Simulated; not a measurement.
# Ga2O3: the cost of one run

Program: an electronic-structure code. Level of theory: DFT PBE, scalar-relativistic, plane waves, PAW, unless a step names another level. These are calculated values, not measurements.

## Step 1: The structure to begin with

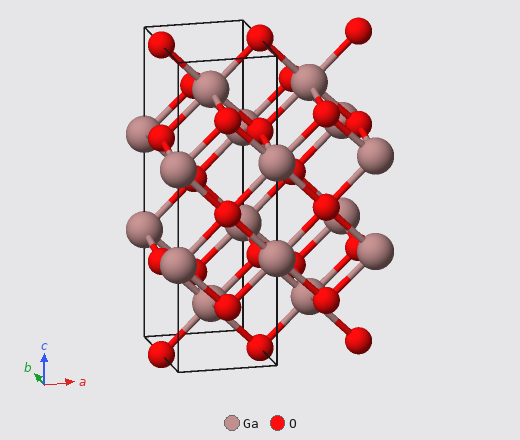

Start, viewed slightly off an axis; gallium pink, oxygen red. 2×1×1 cells are drawn. Atoms on the faces are drawn again on the opposite ones. The cell drawn here is the conventional one.

Coordinates:

```cif
data_structure
_symmetry_space_group_name_H-M 'Immm'
_symmetry_Int_Tables_number 71
_cell_length_a 2.9389
_cell_length_b 3.9262
_cell_length_c 9.2851
_cell_angle_alpha 90.000
_cell_angle_beta 90.000
_cell_angle_gamma 90.000
_cell_volume 107.14
loop_
_atom_site_label
_atom_site_type_symbol
_atom_site_symmetry_multiplicity
_atom_site_Wyckoff_symbol
_atom_site_fract_x
_atom_site_fract_y
_atom_site_fract_z
_atom_site_occupancy
Ga1 Ga 4 i 0.00000 0.00000 0.65425 1
O1 O 2 d 0.00000 0.50000 0.00000 1
O2 O 4 j 0.00000 0.50000 0.69900 1
```

The cell was relaxed beforehand at this level, from a generated guess; it needn't be the stable form of this composition. At a tolerance of 0.02 Å it has space group Immm (No. 71); it has 10.71 Å³/atom, an uncorrected energy of -1.70 eV/atom over the elements and, on its mesh, gap 2.08 eV.

## Step 2: Band edges anywhere in the zone

input.yaml

```yaml
crystal:
  lattice:
    - [-1.4694742516, 1.963124062, 4.6425676377]
    - [1.4694742516, -1.963124062, 4.6425676377]
    - [1.4694742516, 1.963124062, -4.6425676377]
  atoms:
    - { symbol: Ga, position: [0.6542534191, 0.6542534191, 0.0] }
    - { symbol: Ga, position: [0.3457465809, 0.3457465809, 0.0] }
    - { symbol: O, position: [0.5, 0.0, 0.5] }
    - { symbol: O, position: [0.1990047914, 0.6990047914, 0.5] }
    - { symbol: O, position: [0.8009952086, 0.3009952086, 0.5] }
basis:
  ecutwfc: 420
kpoints:
  mp_grid: { grid: [12, 12, 12] }
  band_path: { path: [VBM, CBM], npoints: 2 }
hamiltonian:
  xc: pbe
scf:
  occupations: { method: gaussian, width: 0.02 }
output:
  forces: false
  stress: false
  eigenvalues: true
checkpoint:
  read: start.run
  write: ck
  compress: false
  write_wavefunctions: false
  write_every: 100000
```

Started as:

```sh
> dft run input.yaml --threads 1 --pin off --max-ram 2560MiB --backend cpu --events-out ev --progress --plain --runs-dir out
```

Q: Estimate wall time and peak memory on 1 thread of Arm Neoverse V2, shared host.

About 19 s, with a peak of 0.53 GiB.
